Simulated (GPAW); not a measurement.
# The Se K edge of MgSe beside the emission into the same level

MgSe (space group Fm3̄m, No. 225), a = 5.451 Å. The absorbing Se atom has six Mg at 2.73 Å as nearest neighbours. GPAW gave the spectrum, with PBE and dipole transitions into the empty bands. The core level stays filled, so the final states are those of the ground state. Each line is drawn as a Gaussian of 2.33 eV full width that widens to 3.5 eV at 25 eV.

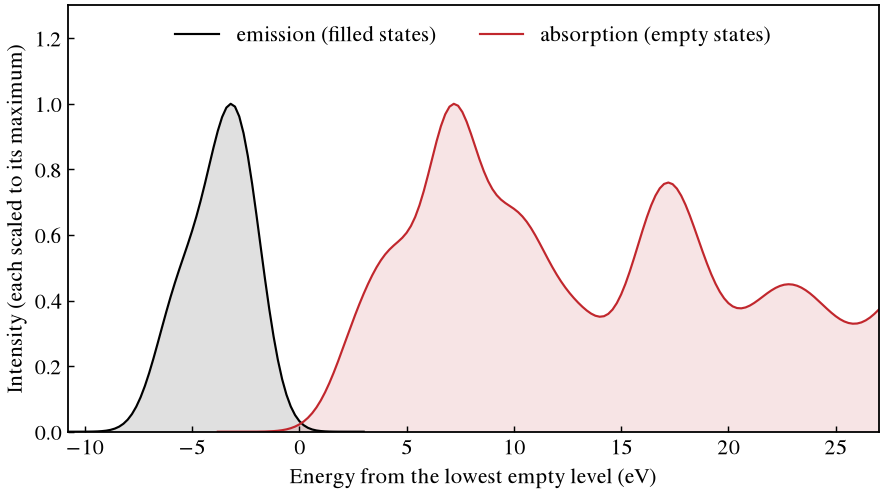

The emission is strongest 3.2 eV below the lowest empty level, the absorption 7.2 eV above it. Between them lies the band gap, 1.8 eV on the mesh used (too small, as usual with PBE). Both parts show the p character at the Se atom: emission that of the filled bands, absorption that of the empty ones. Such bands belong to the neighbours as well. The missing core hole would change the absorption, in the first few eV most of all.

Values given without a source come from calculations.

What the underlying runs cost (GPAW, PBE, MgSe, 2 atoms, k-mesh 8×8×8, cutoff 430 eV), all on 4 MPI ranks of Arm Neoverse V1, shared host:

| run | spectrum's k-mesh | empty bands | wall time |
| --- | --- | --- | --- |
| SCF | – | – | 5.7 s |
| core-level spectrum | 6×6×6 | 27 | 12 s |
